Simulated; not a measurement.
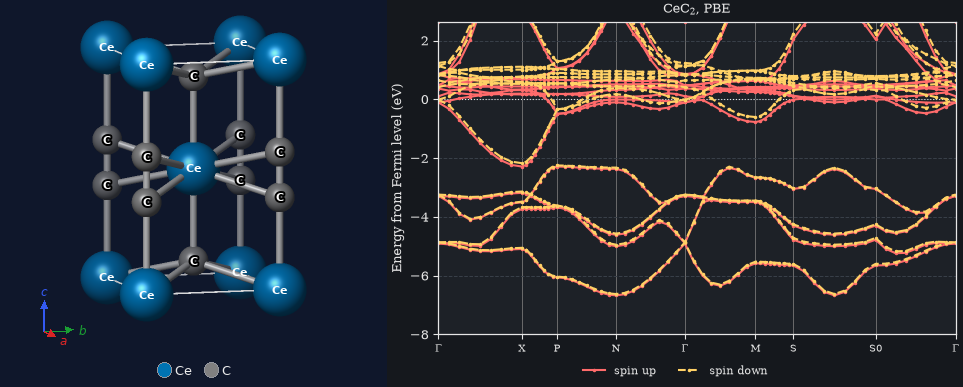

Band structure, beside the structure. Energies are counted from the Fermi level. The path runs straight from each named point to the next.

System: CeC₂, space group I4/mmm (No. 139), 3 atoms in the cell.

DFT, PBE, PAW with the program's default frozen-core files, scalar-relativistic, spin-polarised, 11×11×13 k mesh, 420 eV cutoff, Fermi-Dirac smearing of 0.05 eV.

> Is there a gap at the Fermi level?

A metal: bands cross the Fermi level along this path.

> Are there flat bands near the Fermi level?

8 bands within 1.5 eV of the Fermi level are narrower than 0.3 eV along the path; they lie between 0.2 and 1.1 eV and signal localised states.

The run may have settled in a state above the lowest, so this need not be the ground state.

The run behind this (3 atoms in its input) needed 1.7 min of wall time on one thread (processor not recorded). The program was a development build.
